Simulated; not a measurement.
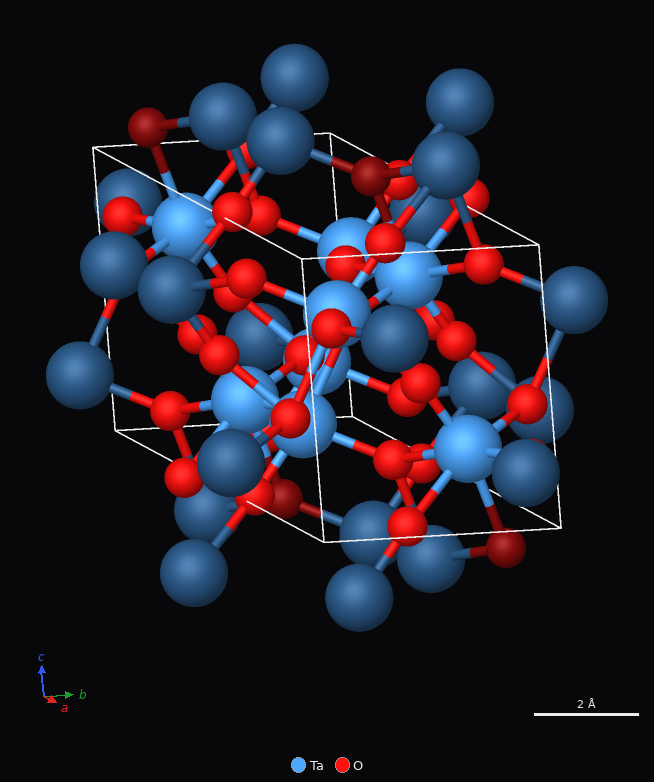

**Figure 1.** The structure (ball-and-stick view of the cell 2 times as large as that of the calculation, set on its symmetry axes, seen slightly off an axis; neighbours outside the cell are drawn fainter). Near neighbours in the crystal (not all of them lie inside the picture): Ta has 6 O at 1.67 to 2.24 Å; O has 2 Ta at 1.67 to 2.10 Å; O has 3 Ta at 1.91 to 2.24 Å.

Ta2O5: single-point calculation

The run: single-point calculation of Ta2O5 (C2/c, 14 atoms in the cell). Method and program: DFT PBE, scalar-relativistic, plane waves, PAW; levels and slopes on a dense k mesh at the converged density, no spin polarisation.

The structure derives from an entry of the Crystallography Open Database. Figures and captions count atoms from 1; the log counts them from 0 in places.

## The input
```yaml
crystal:
  lattice:
    - [6.39265, -2.42685, 0.0]
    - [6.39265, 2.42685, 0.0]
    - [-1.36194599, 0.0, 5.35718815]
  atoms:
    - { symbol: Ta, position: [0.8925, 0.3865, 0.7623] }
    - { symbol: Ta, position: [0.6135, 0.1075, 0.7377] }
    - { symbol: Ta, position: [0.1075, 0.6135, 0.2377] }
    - { symbol: Ta, position: [0.3865, 0.8925, 0.2623] }
    - { symbol: O, position: [0.898, 0.102, 0.75] }
    - { symbol: O, position: [0.102, 0.898, 0.25] }
    - { symbol: O, position: [0.338, 0.44, 0.49] }
    - { symbol: O, position: [0.56, 0.662, 0.01] }
    - { symbol: O, position: [0.662, 0.56, 0.51] }
    - { symbol: O, position: [0.44, 0.338, 0.99] }
    - { symbol: O, position: [0.868, 0.73, 0.855] }
    - { symbol: O, position: [0.27, 0.132, 0.645] }
    - { symbol: O, position: [0.132, 0.27, 0.145] }
    - { symbol: O, position: [0.73, 0.868, 0.355] }
basis:
  ecutwfc: 420
kpoints:
  mp_grid: { grid: [10, 10, 8] }
hamiltonian:
  xc: pbe
  pseudopotentials: { kind: paw }
scf:
  occupations: { method: gaussian, width: 0.05 }
output:
  forces: true
  eigenvalues: true
  eigenstates:
    nscf_kmesh: { grid: [14, 14, 12] }
    top_band: c6
    de_dk: true
    localisation: true
  stress: true
checkpoint:
  write: ck
  compress: false
  write_wavefunctions: false
  write_every: 100000
```

Hardware: 4 threads of Arm Neoverse N1, 98 GiB of memory available, shared host.

Launched with:
```bash
dft run input.yaml --threads 4 --pin off --max-ram 9216MiB --backend cpu --events-out ev --progress --plain --runs-dir out
```

## The program's output
```
Engine: dft, aarch64-unknown-linux-gnu
Pseudopotentials: kind: paw
Pseudopotential: Ta, paw, valence charge 13, recommended cutoff 420 eV (normal), Ta.paw
Pseudopotential: O, paw, valence charge 6, recommended cutoff 420 eV (normal), O.paw
Functional definition: PBE
  parameter kappa = 0.804
  parameter beta = 0.06672455060314922
  exchange = pbe_x(kappa = kappa, mu = beta*pi^2/3)
  correlation = pbe_c(beta = beta)
Crystal: 14 atoms, lattice volume = 166.223 Å³
Basis set: ecut = 420 eV, 3249 PW (Γ), exchange–correlation on 96×96×80 points (8 copies of the dense FFT grid, shifted against one another)
Bands: 70, of which v1, the nominal top of the filled ones, is band 56 counted from 1 (55 counted from 0)
Symmetry: 4 space group operations
Space group: C2/c (ITA 15), of the structure as read, at distance tolerance 5.5e-5 Å
k-points: 227 of 800
Non-local potential: Ta, projectors of the file, l = 0: 3, l = 1: 2, l = 2: 2, l = 3: 1
Non-local potential: O, projectors of the file, l = 0: 2, l = 1: 2, l = 2: 1
PAW form: soft (Blöchl's): semilocal exchange-correlation on the pseudo side does not see the compensation charge
PAW one-centre angular grid: Ta, 590 points (default); XC on 64 Gauss nodes
PAW one-centre angular grid: O, 110 points (default); XC on 64 Gauss nodes
Initial density: superposition of atomic densities (neutral atoms: chi_scale 0, normalization atom), corrected by the library's trained network
Initial wavefunctions: pseudopotential atomic-orbital guess
Functional: x = pbe(κ = 0.804, μ = 0.2195149727645171), c = pbe(β = 0.06672455060314922)
SCF iter   1: F=—  HF=-45415.749793 eV  |F-HF|=—  |Δ(HF+E_count)|=         —  Δρ=4.26e-3  dr2=1.45e-2  ethr=1.77e-3  ⟨swp⟩=6.0  Hψ=61442  notcnv=0  defer=275
preconditioner: auto → Resta (q_TF=auto, 2.555 Å⁻¹)  ε∞=5.5  [insulator: Δε(μ)=3.662 eV  Ē_g=12.122 eV  σ=0.050 eV  W_gap=1.00  n_scr=40 (ndim 8)  ℏωp=25.8 eV  f_vac=0.049  D(μ)=0.00/eV (n_scr^D=0)  ε∞_Penn≈5.5]
SCF iter   2: F=—  HF=-45415.750055 eV  |F-HF|=—  |Δ(HF+E_count)|=   2.62e-4  Δρ=2.16e-3  dr2=3.44e-3  ethr=1.29e-5  ⟨swp⟩=2.0  Hψ=24882  notcnv=0  defer=428
SCF iter   3: F=—  HF=-45415.751302 eV  |F-HF|=—  |Δ(HF+E_count)|=   1.25e-3  Δρ=8.82e-4  dr2=1.16e-3  ethr=3.07e-6  ⟨swp⟩=2.0  Hψ=22382  notcnv=0  defer=428
SCF iter   4: F=—  HF=-45415.751345 eV  |F-HF|=—  |Δ(HF+E_count)|=   4.30e-5  Δρ=2.00e-4  dr2=6.31e-5  ethr=1.04e-6  ⟨swp⟩=2.0  Hψ=22294  notcnv=0  defer=428
SCF iter   5: F=—  HF=-45415.751375 eV  |F-HF|=—  |Δ(HF+E_count)|=   3.02e-5  Δρ=1.04e-4  dr2=1.45e-5  ethr=5.63e-8  ⟨swp⟩=2.0  Hψ=23316  notcnv=0  defer=428
SCF iter   6: F=—  HF=-45415.751376 eV  |F-HF|=—  |Δ(HF+E_count)|=   9.07e-7  Δρ=3.54e-5  dr2=1.77e-6  ethr=1.29e-8  ⟨swp⟩=2.0  Hψ=23315  notcnv=0  defer=428
SCF iter   7: F=—  HF=-45415.751505 eV  |F-HF|=—  |Δ(HF+E_count)|=   1.29e-4  Δρ=1.03e-5  dr2=1.86e-7  ethr=1.58e-9  ⟨swp⟩=2.0  Hψ=21722  notcnv=0  defer=428
SCF iter   8: F=—  HF=-45415.751505 eV  |F-HF|=—  |Δ(HF+E_count)|=   1.68e-7  Δρ=6.52e-6  dr2=7.28e-8  ethr=1.66e-10  ⟨swp⟩=2.0  Hψ=23317  notcnv=0  defer=428
SCF iter   9: F=—  HF=-45415.751505 eV  |F-HF|=—  |Δ(HF+E_count)|=   1.54e-9  Δρ=2.36e-6  dr2=7.07e-9  ethr=6.50e-11  ⟨swp⟩=2.0  Hψ=21963  notcnv=0  defer=428
SCF iter  10: F=—  HF=-45415.751505 eV  |F-HF|=—  |Δ(HF+E_count)|=   1.65e-9  Δρ=4.98e-7  dr2=3.99e-10  ethr=6.31e-12  ⟨swp⟩=2.0  Hψ=21082  notcnv=0  defer=428
SCF iter  11: F=—  HF=-45415.751505 eV  |F-HF|=—  |Δ(HF+E_count)|=  3.42e-10  Δρ=8.10e-8  dr2=1.45e-11  ethr=1.00e-12  ⟨swp⟩=2.9  Hψ=24469  notcnv=0  defer=428
SCF iter  12: F=-45415.751505 eV  HF=-45415.751505 eV  |F-HF|=2.18e-11  |Δ(HF+E_count)|=    0.00e0  Δρ=5.40e-8  dr2=4.61e-12  ethr=1.00e-12  ⟨swp⟩=12.6  Hψ=77353  notcnv=0
SCF 1 converged in 12 iterations: F = -45415.751505 eV  dr2 = 4.61e-12
  greatest PAW one-centre occupation: 0.999 electrons in one spin orbital (limit 2), on the Ta atom at site 3 (counted from 0), in its partial waves of l = 0
```

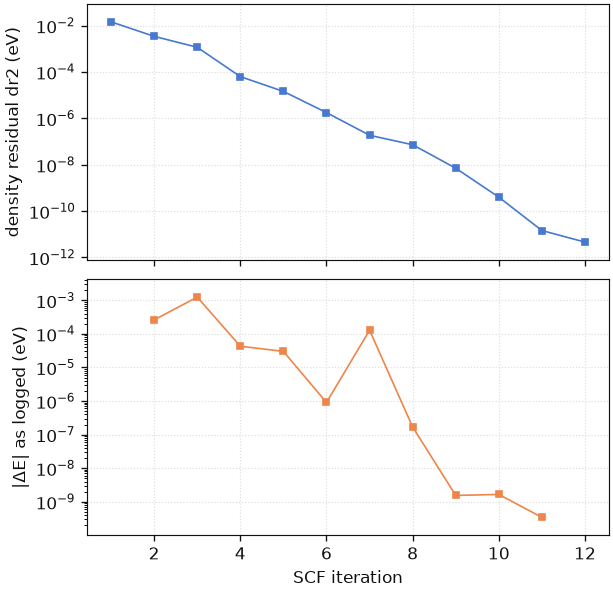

**Figure 2.** Convergence of the self-consistent field: density residual dr2 and size of the energy change against the SCF iteration. The residual falls at every step.

```
NSCF: frozen V_eff on 639 k-points
SCF converged after 12 iterations
Free energy (F): -45415.751505 eV
Harris-Foulkes:  -45415.751505 eV  (|F-HF|=2.18e-11)
Internal energy: -45415.751505 eV  (E = F + TS)
E sigma→0 (E₀):  -45415.751505 eV
Fermi energy:    10.719515 eV
--- Per-component energies (eV) ---
  E_band       = -842.230720
  E_kinetic    = 3227.919490
  E_local      = -7098.621930  (includes V_loc(G=0)·N_el)
  E_nonlocal   = 548.162050
  E_hartree    = 2528.209192
  E_xc         = -1611.141794
  E_vxc        = -1756.361156  (∫ρ·V_xc dr)
  E_paw        = -35176.453424  (= ΣΔE_a)
  E_vpaw       = -819.772920  (= ΣTr[D̂ρ^β])
  E_aug_tail   = 0.025354  (compensation charges beyond the density's cutoff)
  E_ewald      = -7833.850442
  E_smearing   = -0.000000  (= −TS)
  E_closure    = 0.000000  (closes the sum)
  Σ components = -45415.751505   (vs F -45415.751505, Δ=0.00e0)
--- Forces (eV/Å), atoms counted from 1 ---
  atom   1  Ta     0.34729765    -3.67617970     5.63256541
  atom   2  Ta    -0.34729765    -3.67617970    -5.63256541
  atom   3  Ta    -0.34729765     3.67617970    -5.63256541
  atom   4  Ta     0.34729765     3.67617970     5.63256541
  atom   5  O      0.00000000    -0.18395469     0.00000000
  atom   6  O      0.00000000     0.18395469     0.00000000
  atom   7  O      0.05302049    -4.09326876     6.02446730
  atom   8  O     -0.05302049    -4.09326876    -6.02446730
  atom   9  O     -0.05302049     4.09326876    -6.02446730
  atom  10  O      0.05302049     4.09326876     6.02446730
  atom  11  O     -0.97796449    -0.67469672     0.61434206
  atom  12  O      0.97796449    -0.67469672    -0.61434206
  atom  13  O      0.97796449     0.67469672    -0.61434206
  atom  14  O     -0.97796449     0.67469672     0.61434206
  max |Σ_I F_I| component: 8.88e-16 eV/Å
--- Stress (GPa, compression-positive) ---
        7.668593       0.000000       2.672160
        0.000000      24.573406       0.000000
        2.672160       0.000000      39.086228
  P = ⅓ Tr σ = 23.7761 GPa (237.761 kbar)
--- Band table (eV; the first three rows and the last of 227) ---
  k-point 0: bands = ["-57.9183", "-57.9115", "-57.9112", "-57.9110", "-25.1285", "-25.0814", "-25.0795", "-25.0695", "-24.6852", "-24.6331", "-24.5740", "-24.5570", "-24.5370", "-24.5265", "-24.4773", "-24.4474", "-9.0596", "-8.2894", "-8.0183", "-7.9145", "-7.5075", "-7.4882", "-7.1628", "-6.9803", "-6.9658", "-6.8841", "3.2048", "3.7235", "3.7984", "3.9222", "4.0030", "4.3413", "4.3533", "4.4715", "4.8636", "4.9319", "5.2071", "5.3963", "5.5394", "6.4725", "6.5854", "6.5865", "6.9188", "6.9778", "7.0556", "7.0612", "7.1339", "7.2828", "7.3898", "7.5973", "7.6254", "7.9798", "8.1144", "8.3310", "8.4173", "8.8825", "12.8686", "13.1409", "13.6712", "13.7741", "14.0528", "14.4087", "14.4114", "14.5729", "14.7435", "15.3118", "15.8862", "16.0322", "16.2203", "16.9041"]
  k-point 1: bands = ["-57.9181", "-57.9119", "-57.9114", "-57.9106", "-25.1255", "-25.0823", "-25.0776", "-25.0680", "-24.6838", "-24.6362", "-24.5748", "-24.5594", "-24.5382", "-24.5282", "-24.4756", "-24.4482", "-9.0074", "-8.2471", "-7.9944", "-7.8844", "-7.5395", "-7.5039", "-7.1901", "-7.0192", "-7.0051", "-6.9177", "3.2681", "3.7046", "3.8400", "3.9506", "4.0253", "4.4148", "4.4463", "4.5692", "4.8508", "4.8999", "5.2251", "5.3303", "5.6468", "6.3522", "6.3690", "6.5545", "6.7310", "6.8368", "6.9341", "7.1796", "7.1823", "7.2719", "7.4777", "7.6022", "7.7152", "8.0002", "8.1405", "8.3170", "8.3738", "8.8706", "12.8979", "13.1221", "13.6766", "13.7707", "14.0374", "14.2454", "14.4367", "14.6466", "14.9870", "15.3308", "15.9666", "16.0894", "16.1389", "17.0090"]
  k-point 2: bands = ["-57.9175", "-57.9129", "-57.9112", "-57.9104", "-25.1175", "-25.0847", "-25.0728", "-25.0648", "-24.6798", "-24.6442", "-24.5767", "-24.5654", "-24.5408", "-24.5327", "-24.4711", "-24.4504", "-8.8565", "-8.1264", "-7.9535", "-7.8017", "-7.6663", "-7.4979", "-7.2671", "-7.1130", "-7.1100", "-7.0078", "3.4513", "3.7200", "3.9067", "3.9986", "4.0999", "4.5604", "4.6522", "4.7634", "4.8639", "4.9826", "5.1326", "5.2850", "5.8230", "6.0442", "6.1357", "6.3300", "6.4802", "6.6625", "6.6729", "7.0693", "7.2364", "7.3019", "7.4362", "7.7780", "7.8010", "8.0655", "8.1869", "8.2874", "8.3243", "8.8073", "12.9891", "13.1133", "13.6416", "13.7102", "14.0721", "14.1111", "14.4960", "14.8985", "15.3221", "15.3979", "15.7873", "15.9396", "16.5372", "17.1701"]
  k-point 226: bands = ["-57.9146", "-57.9146", "-57.9114", "-57.9114", "-25.0985", "-25.0985", "-25.0622", "-25.0622", "-24.6258", "-24.6258", "-24.5661", "-24.5661", "-24.5451", "-24.5451", "-24.5065", "-24.5065", "-8.1760", "-8.1760", "-7.7937", "-7.7937", "-7.6760", "-7.6760", "-7.4203", "-7.4203", "-7.2132", "-7.2132", "3.8753", "3.8753", "4.0486", "4.0486", "4.3796", "4.3796", "4.8178", "4.8178", "4.9448", "4.9448", "5.4193", "5.4193", "5.6415", "5.6415", "6.1166", "6.1166", "6.5331", "6.5331", "6.7553", "6.7553", "7.0210", "7.0210", "7.5438", "7.5438", "7.9412", "7.9412", "8.1651", "8.1651", "8.5362", "8.5362", "12.8161", "12.8161", "13.9751", "13.9751", "14.2759", "14.2759", "14.9609", "14.9609", "15.5416", "15.5416", "15.6198", "15.6198", "16.7670", "16.7670"]
--- Fermi surface from the table of eigenstates not read: on its mesh, or on one of the eight of every second point, the electrons fill whole bands (an insulator's do; a metal wants a denser output.eigenstates.nscf_kmesh) ---
```

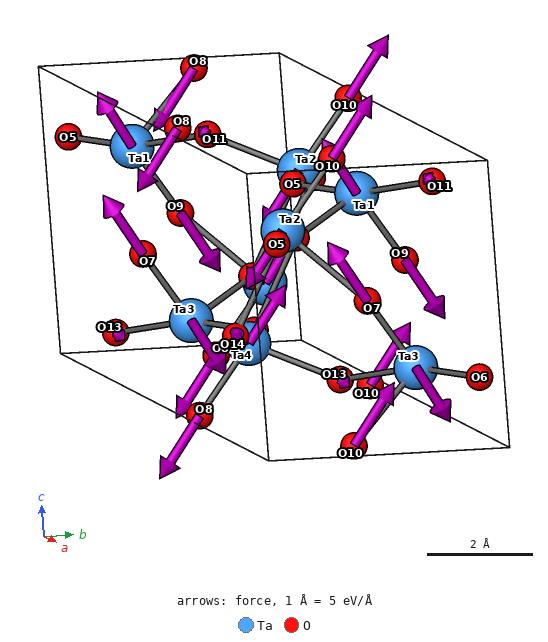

**Figure 3.** Forces on the atoms as pink arrows (ball-and-stick view of the cell 2 times as large as that of the calculation, set on its symmetry axes, seen slightly off an axis; atoms are numbered from 1 in the order of the input); the smallest are left out. The largest act on O7, O8, O9, O10 (7.28 eV/Å); all 4 Ta atoms (6.74 eV/Å). The geometry is not a stationary point of this energy.

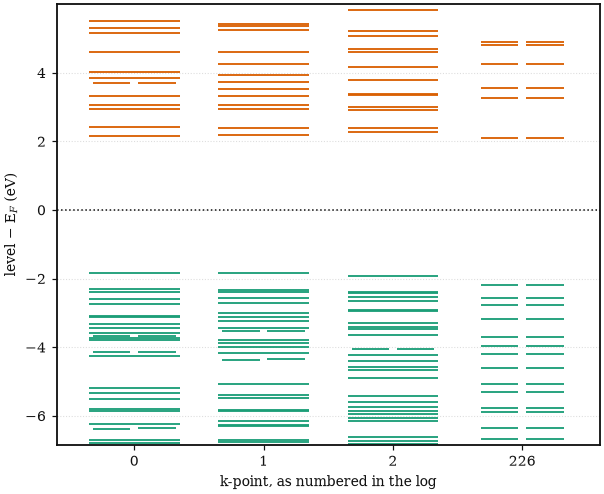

**Figure 4.** Kohn–Sham levels near the Fermi level (dotted) at the few k-points that the log prints; levels within 0.02 eV of each other stand side by side. Among these points the highest filled and lowest empty levels are 3.93 eV apart; the gap on the full mesh, 3.67 eV, has an edge at a point that isn't printed.

## Key numbers

| quantity | value |
| --- | --- |
| outcome | converged |
| space group (tolerance 0.01 Å) | C2/c (15) |
| electrons treated | 112 |
| free energy | −45415.7515 eV |
| Fermi energy | 10.720 eV |
| gap on the k-point mesh | 3.67 eV |
| pressure | 23.78 GPa |
| largest force (length of the vector) | 7.284 eV/Å |
| wall time | 4.8 min (CPU time 19 min) |
| peak memory | 2.8 GiB |

## Remarks

Spin–orbit coupling is left out, which matters for Ta.
